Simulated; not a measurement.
## C2H8OSi: geometry relaxation

C2H8OSi, computed with RKS PBE0-D4/def2-SVP.

The input holds or restrains some coordinates. Figures and captions count atoms from 1; the log counts them from 0 in places.

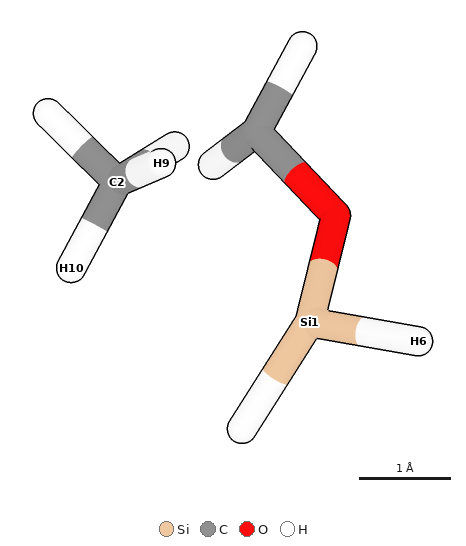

The input geometry (stick view, seen at a tilt; atoms are numbered from 1 in the order of the input). Bond lengths as drawn: C–H 1.08 to 1.31 Å, C–O 1.39 Å, H–Si 1.45 Å and O–Si 1.58 Å.

### The input
```yaml
crystal:
  periodic: [false, false, false]
  atoms:
    - {symbol: Si, position_ang: [-1.349700, 0.123700, 0.862300]}
    - {symbol: C, position_ang: [1.223100, -0.678300, 0.550800]}
    - {symbol: O, position_ang: [-1.243400, 0.366700, -0.696100]}
    - {symbol: C, position_ang: [-0.112400, 0.584500, -1.469000]}
    - {symbol: H, position_ang: [0.723500, -0.079700, -0.506200]}
    - {symbol: H, position_ang: [-2.507500, -0.710700, 1.091700]}
    - {symbol: H, position_ang: [-1.095900, 1.181900, 1.823900]}
    - {symbol: H, position_ang: [2.206100, -0.740000, 0.083800]}
    - {symbol: H, position_ang: [0.892100, -1.692300, 0.735100]}
    - {symbol: H, position_ang: [1.359300, -0.154300, 1.488300]}
    - {symbol: H, position_ang: [0.159600, 1.636500, -1.505500]}
    - {symbol: H, position_ang: [-0.254800, 0.161900, -2.459000]}
basis:
  gaussian: {orbitals: def2-SVP}
hamiltonian: {xc: pbe0, dispersion: d4}
relax: {f_tol: 0.04, max_steps: 150, escape_saddle: false, constraints: [{distance: [1, 4]}, {distance: [0, 3]}, {distance: [0, 1]}, {distance: [3, 4]}]}
```

Run as:
```bash
dft run in.yaml --threads 4 --pin off --events-out ev --progress --plain --max-ram 9574MiB
```

### Log
```
Functional definition: PBE0
  name "PBE0"
  cite "Adamo & Barone, J. Chem. Phys. 110, 6158 (1999) doi:10.1063/1.478522"
  cite "Perdew, Burke & Ernzerhof, Phys. Rev. Lett. 77, 3865 (1996) doi:10.1103/PhysRevLett.77.3865"
  parent pbe
  parameter a = 0.25
  parameter kappa = 0.804
  parameter beta = 0.06672455060314922
  exchange = (1 - a)*pbe_x(kappa = kappa, mu = beta*pi^2/3) + a*exact_x
  correlation = pbe_c(beta = beta)
1081 factors; integrals over basis functions are off by at most 3.9e-4 eV
mean field evaluation 1: about -12101.7380 eV, gradient 6.1e1 eV
mean field evaluation 2: about -12077.4197 eV, gradient 1.1e2 eV
mean field evaluation 4: about -12111.1404 eV, gradient 1.2e1 eV
mean field evaluation 8: about -12111.5823 eV, gradient 4.5e-1 eV
mean field evaluation 16: about -12111.5828 eV, gradient 2.0e-5 eV
mean field -12111.58280922 eV, -445.0924587130 hartree, gradient 2.0e-5 eV, S^2 0.000000; 0 other end points of the search recorded, 0 dependent functions left out
the calculation of the forces begins
reference -12111.58283628 eV, -445.0924597076 hartree; 21, 21 occupied and 79, 79 virtual orbitals, 1081 factors
relax step   1: F+E_penalty+E_count = -12111.77849910 eV  Δ(F+E_penalty+E_count) = +0.000e0 eV  max|allowed force component| = 2.270e0 eV/Å  Δτ_max = 0.0000 Å  (26 SCF iters, accepted)
  distance C 1 - H 4 held at 1.313458 Å   reaction = -6.4557e-1 eV/Å
  distance Si 0 - C 3 held at 2.679218 Å   reaction = +3.0616e-2 eV/Å
  distance Si 0 - C 1 held at 2.712846 Å   reaction = +1.0876e0 eV/Å
  distance C 3 - H 4 held at 1.437663 Å   reaction = +1.4985e-1 eV/Å
these checks for a lower state are left out or cut short: starts, cluster_reference, orbital_swaps, neighbouring_geometries, increment
1081 factors; integrals over basis functions are off by at most 5.6e-4 eV
mean field -12111.75373415 eV, -445.0987400883 hartree, gradient 1.7e-5 eV, S^2 0.000000; 0 other end points of the search recorded, 0 dependent functions left out
the calculation of the forces begins
reference -12111.75376147 eV, -445.0987410924 hartree; 21, 21 occupied and 79, 79 virtual orbitals, 1081 factors
relax step   2: F+E_penalty+E_count = -12111.94801736 eV  Δ(F+E_penalty+E_count) = -1.695e-1 eV  max|allowed force component| = 1.528e0 eV/Å  Δτ_max = 0.1931 Å  (29 SCF iters, accepted)
  distance C 1 - H 4 held at 1.313458 Å   reaction = -1.0468e0 eV/Å
  distance Si 0 - C 3 held at 2.679218 Å   reaction = +5.2291e-2 eV/Å
  distance Si 0 - C 1 held at 2.712846 Å   reaction = +5.8180e-1 eV/Å
  distance C 3 - H 4 held at 1.437663 Å   reaction = +4.4066e-1 eV/Å
these checks for a lower state are left out or cut short: starts, cluster_reference, orbital_swaps, neighbouring_geometries, increment
1081 factors; integrals over basis functions are off by at most 4.3e-4 eV
mean field -12111.81909452 eV, -445.1011420378 hartree, gradient 8.2e-5 eV, S^2 0.000000; 0 other end points of the search recorded, 0 dependent functions left out
the calculation of the forces begins
reference -12111.81912196 eV, -445.1011430462 hartree; 21, 21 occupied and 79, 79 virtual orbitals, 1081 factors
relax step   3: F+E_penalty+E_count = -12112.01300698 eV  Δ(F+E_penalty+E_count) = -6.499e-2 eV  max|allowed force component| = 8.271e-1 eV/Å  Δτ_max = 0.0590 Å  (26 SCF iters, accepted)
  distance C 1 - H 4 held at 1.313458 Å   reaction = -1.1572e0 eV/Å
  distance Si 0 - C 3 held at 2.679218 Å   reaction = +9.9665e-2 eV/Å
  distance Si 0 - C 1 held at 2.712846 Å   reaction = +5.2554e-1 eV/Å
  distance C 3 - H 4 held at 1.437663 Å   reaction = +2.1180e-1 eV/Å
these checks for a lower state are left out or cut short: starts, cluster_reference, orbital_swaps, neighbouring_geometries, increment
1081 factors; integrals over basis functions are off by at most 4.6e-4 eV
mean field evaluation 32: about -12111.8540 eV, gradient 2.6e-4 eV
mean field -12111.85395798 eV, -445.1024232464 hartree, gradient 2.5e-5 eV, S^2 0.000000; 0 other end points of the search recorded, 0 dependent functions left out
the calculation of the forces begins
reference -12111.85398538 eV, -445.1024242532 hartree; 21, 21 occupied and 79, 79 virtual orbitals, 1081 factors
relax step   4: F+E_penalty+E_count = -12112.04804660 eV  Δ(F+E_penalty+E_count) = -3.504e-2 eV  max|allowed force component| = 1.983e-1 eV/Å  Δτ_max = 0.1345 Å  (29 SCF iters, accepted)
  distance C 1 - H 4 held at 1.313458 Å   reaction = -7.0957e-1 eV/Å
  distance Si 0 - C 3 held at 2.679218 Å   reaction = +2.8386e-1 eV/Å
  distance Si 0 - C 1 held at 2.712846 Å   reaction = +3.6510e-1 eV/Å
  distance C 3 - H 4 held at 1.437663 Å   reaction = +2.3341e-1 eV/Å
these checks for a lower state are left out or cut short: starts, cluster_reference, orbital_swaps, neighbouring_geometries, increment
1081 factors; integrals over basis functions are off by at most 5.1e-4 eV
mean field -12111.75888762 eV, -445.0989294752 hartree, gradient 1.9e-5 eV, S^2 0.000000; 0 other end points of the search recorded, 0 dependent functions left out
the calculation of the forces begins
reference -12111.75891503 eV, -445.0989304822 hartree; 21, 21 occupied and 79, 79 virtual orbitals, 1081 factors
relax step   5: F+E_penalty+E_count = -12111.95429722 eV  Δ(F+E_penalty+E_count) = +9.375e-2 eV  max|allowed force component| = 7.447e-1 eV/Å  Δτ_max = 0.1371 Å  (29 SCF iters, rejected (line search))
  distance C 1 - H 4 held at 1.313458 Å   reaction = -3.1765e-1 eV/Å
  distance Si 0 - C 3 held at 2.679218 Å   reaction = +6.2573e-1 eV/Å
  distance Si 0 - C 1 held at 2.712846 Å   reaction = +1.7562e-1 eV/Å
  distance C 3 - H 4 held at 1.437663 Å   reaction = +4.5127e-1 eV/Å
these checks for a lower state are left out or cut short: starts, cluster_reference, orbital_swaps, neighbouring_geometries, increment
1081 factors; integrals over basis functions are off by at most 4.7e-4 eV
mean field -12111.86087734 eV, -445.1026775282 hartree, gradient 6.7e-5 eV, S^2 0.000000; 0 other end points of the search recorded, 0 dependent functions left out
the calculation of the forces begins
reference -12111.86090476 eV, -445.1026785359 hartree; 21, 21 occupied and 79, 79 virtual orbitals, 1081 factors
relax step   6: F+E_penalty+E_count = -12112.05528788 eV  Δ(F+E_penalty+E_count) = -7.241e-3 eV  max|allowed force component| = 3.384e-2 eV/Å  Δτ_max = 0.0496 Å  (26 SCF iters, accepted)
  distance C 1 - H 4 held at 1.313458 Å   reaction = -5.3465e-1 eV/Å
  distance Si 0 - C 3 held at 2.679218 Å   reaction = +3.9143e-1 eV/Å
  distance Si 0 - C 1 held at 2.712846 Å   reaction = +2.5281e-1 eV/Å
  distance C 3 - H 4 held at 1.437663 Å   reaction = +2.6386e-1 eV/Å
1081 factors; integrals over basis functions are off by at most 4.7e-4 eV
mean field evaluation 64: about -12111.8609 eV, gradient 2.1e-5 eV
```

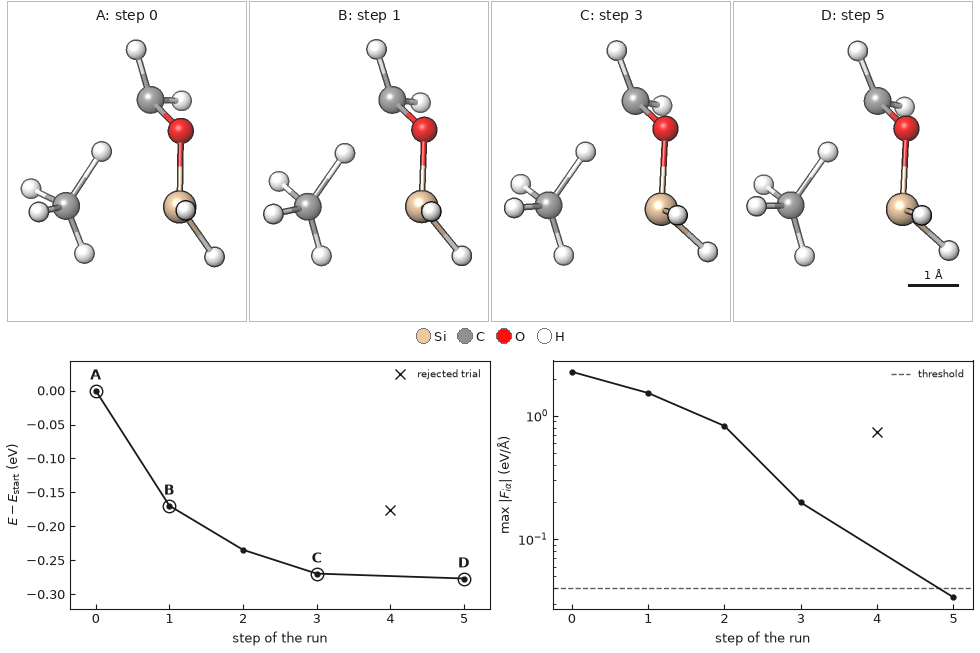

Frames of the restrained relaxation (ball-and-stick view, seen at a tilt) above the curves, on which the letters mark them (the first geometry is step 0 here and step 1 in the log).

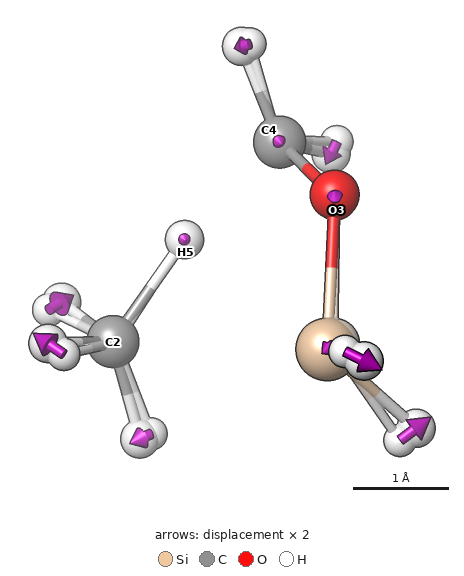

Start (faint) and end (solid) with the displacements as pink arrows, magnified 2 times (ball-and-stick view, seen at a tilt). The two geometries are laid on each other by the best rigid fit. The atom that moves furthest after the best rigid fit is H6 (0.23 Å). By element the largest moves are H 0.23 Å, Si 0.09 Å, O 0.07 Å, C 0.06 Å. Distances before and after: Si1–O3 1.581 → 1.676 Å, Si1–H6 1.445 → 1.498 Å, O3–C4 1.387 → 1.348 Å, C2–H10 1.083 → 1.097 Å. Among the angles that change: O3–Si1–H7 121.9° → 112.4°, H6–Si1–H7 117.1° → 109.0°, H5–C2–H10 121.6° → 127.0°. After 5 geometry steps the energy has fallen by 0.277 eV. Largest force component: 2.3 eV/Å at the start, 0.034 eV/Å at the end. The line search rejected the trial step at point 4 (counted from 0) and went back. (Atoms are counted from 1 in the order of the input.)

```
mean field -12111.86087734 eV, -445.1026775282 hartree, gradient 6.7e-5 eV, S^2 0.000000; 1 other end points of the search recorded, 0 dependent functions left out
the calculation of the forces begins
reference -12111.86090476 eV, -445.1026785359 hartree; 21, 21 occupied and 79, 79 virtual orbitals, 1081 factors
Total energy: -12112.05531530 eV, -445.1098229912 hartree
Atom 0 at    -1.331945     0.050080     0.912471 Å, force     0.420452     0.010508    -0.403121 eV/Å
Atom 1 at     1.248454    -0.697076     0.534539 Å, force    -0.003512    -0.179559     0.446267 eV/Å
Atom 2 at    -1.285567     0.323728    -0.739926 Å, force     0.007316    -0.022175    -0.016121 eV/Å
Atom 3 at    -0.159813     0.572060    -1.439518 Å, force    -0.007317    -0.212548     0.489431 eV/Å
Atom 4 at     0.686386    -0.101693    -0.492481 Å, force    -0.408310     0.399084    -0.558034 eV/Å
Atom 5 at    -2.655875    -0.583651     1.209294 Å, force     0.004712     0.009518    -0.003975 eV/Å
Atom 6 at    -1.208610     1.317929     1.705808 Å, force     0.000716     0.016407     0.018896 eV/Å
Atom 7 at     2.202837    -0.556311    -0.001169 Å, force     0.009569    -0.021671    -0.000245 eV/Å
Atom 8 at     1.044053    -1.772526     0.603491 Å, force     0.018314     0.012900     0.002469 eV/Å
Atom 9 at     1.393393    -0.283060     1.540233 Å, force    -0.016605    -0.006737    -0.014699 eV/Å
Atom 10 at     0.226730     1.603868    -1.387806 Å, force    -0.017690    -0.029480     0.018187 eV/Å
Atom 11 at    -0.160042     0.126552    -2.444837 Å, force    -0.007647     0.023754     0.020943 eV/Å
Dipole moment:     0.197797    -0.011907     0.080423 e Å
```

### Trajectory as extended XYZ (Å, eV, eV/Å), 6 frames, from step=1 to step=6
```
12
Properties=species:S:1:pos:R:3:forces:R:3 step=1 energy=-12111.77850
Si   -1.3497    0.1237    0.8623    1.2022  -0.9224   0.8821
C     1.2231   -0.6783    0.5508   -0.6010  -0.0345   0.5090
O    -1.2434    0.3667   -0.6961    0.3663   0.5950  -2.2695
C    -0.1124    0.5845   -1.4690   -0.7354  -0.2225   0.7390
H     0.7235   -0.0797   -0.5062   -0.2672   0.3680  -0.6613
H    -2.5075   -0.7107    1.0917   -0.7033  -0.3505   0.3671
H    -1.0959    1.1819    1.8239   -0.0728   0.6805   0.4174
H     2.2061   -0.7400    0.0838    0.2543   0.1458  -0.4456
H     0.8921   -1.6923    0.7351   -0.0064  -0.5673   0.2390
H     1.3593   -0.1543    1.4883    0.1902   0.1249   0.5765
H     0.1596    1.6365   -1.5055    0.3143   0.4513   0.0708
H    -0.2548    0.1619   -2.4590    0.0587  -0.2683  -0.4245
12
Properties=species:S:1:pos:R:3:forces:R:3 step=2 energy=-12111.94802
Si   -1.3607    0.1149    0.8568    1.0100  -0.6690   0.8419
C     1.2110   -0.6995    0.5695    0.3137  -0.4315   0.6845
O    -1.2575    0.3976   -0.7182   -0.0229   0.4692  -1.5284
C    -0.1111    0.5785   -1.4674   -0.2713  -0.1847   0.9169
H     0.6564   -0.1051   -0.4622   -0.4341   0.5605  -1.2272
H    -2.5763   -0.6775    1.1226   -0.2349  -0.1050   0.1133
H    -1.1976    1.2363    1.8133   -0.0398   0.2462   0.0347
H     2.1357   -0.6291   -0.0578   -0.3550  -0.1018   0.3900
H     1.0303   -1.7743    0.7632   -0.0405   0.2905  -0.1253
H     1.4516   -0.2119    1.5273   -0.0545   0.0149  -0.0832
H     0.2423    1.6219   -1.4770    0.0476  -0.0063   0.0144
H    -0.2241    0.1479   -2.4702    0.0815  -0.0829  -0.0317
12
Properties=species:S:1:pos:R:3:forces:R:3 step=3 energy=-12112.01301
Si   -1.3489    0.0899    0.8683    0.7318  -0.3382   0.4594
C     1.2286   -0.6938    0.5492    0.0963  -0.5180   0.9040
O    -1.2715    0.4049   -0.7289    0.2417   0.1848  -0.8271
C    -0.1209    0.5853   -1.4608   -0.2676  -0.1064   0.6054
H     0.6870   -0.1052   -0.4926   -0.5726   0.6001  -1.0128
H    -2.5876   -0.6864    1.1611   -0.0389   0.0006  -0.0137
H    -1.2367    1.2521    1.8065   -0.0133   0.0609  -0.0938
H     2.1734   -0.6710   -0.0404   -0.3032  -0.0025   0.1680
H     0.9918   -1.7541    0.7560    0.0784   0.2483  -0.1117
H     1.4480   -0.1977    1.5101   -0.0406  -0.0199  -0.1674
H     0.2470    1.6270   -1.4608    0.0179  -0.0965   0.0184
H    -0.2103    0.1488   -2.4676    0.0702  -0.0132   0.0714
12
Properties=species:S:1:pos:R:3:forces:R:3 step=4 energy=-12112.04805
Si   -1.3320    0.0711    0.9084    0.4326  -0.2491  -0.4263
C     1.2408   -0.7048    0.5369   -0.0055  -0.1850   0.5673
O    -1.2810    0.3548   -0.7360    0.0636   0.0388   0.0174
C    -0.1483    0.5770   -1.4413   -0.0001  -0.2024   0.3240
H     0.6908   -0.1065   -0.4949   -0.5078   0.4211  -0.7155
H    -2.6266   -0.6169    1.2043   -0.0192   0.0035  -0.0120
H    -1.2452    1.3069    1.7375    0.0499   0.1667   0.0654
H     2.1923   -0.5923   -0.0083    0.0416   0.0425  -0.0285
H     1.0487   -1.7816    0.6373   -0.0719   0.0793   0.0428
H     1.3932   -0.2519    1.5249    0.0307  -0.0759   0.0020
H     0.2463    1.6077   -1.4184   -0.0412  -0.0302   0.0875
H    -0.1791    0.1363   -2.4501    0.0273  -0.0094   0.0759
12
Properties=species:S:1:pos:R:3:forces:R:3 step=5 energy=-12111.95430 accepted=F
Si   -1.3401   -0.0092    0.9071    0.5814   0.6201   0.0208
C     1.2684   -0.6568    0.5379   -0.1904  -0.4761   0.3149
O    -1.2940    0.2857   -0.7334    0.1357  -0.1727  -0.7447
C    -0.1777    0.5660   -1.4373   -0.1655  -0.2712   1.1716
H     0.6840   -0.0964   -0.4963   -0.3413   0.6699  -0.2523
H    -2.7123   -0.5272    1.1866   -0.0515  -0.0940   0.0533
H    -1.1405    1.2912    1.6503   -0.1242  -0.1370   0.0743
H     2.2108   -0.5097   -0.0144    0.0303  -0.2720  -0.0448
H     0.9547   -1.7048    0.5829    0.4899  -0.2067  -0.1437
H     1.4792   -0.3301    1.5649   -0.3214   0.2801  -0.0424
H     0.1933    1.5974   -1.3254    0.0514  -0.0663  -0.2140
H    -0.1258    0.0939   -2.4228   -0.0944   0.1258  -0.1929
12
Properties=species:S:1:pos:R:3:forces:R:3 step=6 energy=-12112.05529
Si   -1.3319    0.0501    0.9125    0.4205   0.0105  -0.4031
C     1.2485   -0.6971    0.5345   -0.0035  -0.1796   0.4463
O    -1.2856    0.3237   -0.7399    0.0073  -0.0222  -0.0161
C    -0.1598    0.5721   -1.4395   -0.0073  -0.2125   0.4894
H     0.6864   -0.1017   -0.4925   -0.4083   0.3991  -0.5580
H    -2.6559   -0.5837    1.2093    0.0047   0.0095  -0.0040
H    -1.2086    1.3179    1.7058    0.0007   0.0164   0.0189
H     2.2028   -0.5563   -0.0012    0.0096  -0.0217  -0.0002
H     1.0441   -1.7725    0.6035    0.0183   0.0129   0.0025
H     1.3934   -0.2831    1.5402   -0.0166  -0.0067  -0.0147
H     0.2267    1.6039   -1.3878   -0.0177  -0.0295   0.0182
H    -0.1600    0.1266   -2.4448   -0.0076   0.0238   0.0209
```

### Summary

| quantity | value |
| --- | --- |
| outcome | converged under the restraints of the input |
| total energy | −12112.0553 eV |
| mean-field energy | −12111.8609 eV |
| dispersion energy | −0.1944 eV |
| SCF solution under orbital rotations | stable |
| largest force (length of the vector) at the end, held atoms and coordinates included | 0.798 eV/Å |
| dipole moment | 1.03 D |
| hardware | 4 threads of Intel Xeon @ 2.50GHz, 180 GiB of memory available, shared host |
| wall time | 52 s (CPU time 75 s) |
| peak memory | 0.21 GiB |
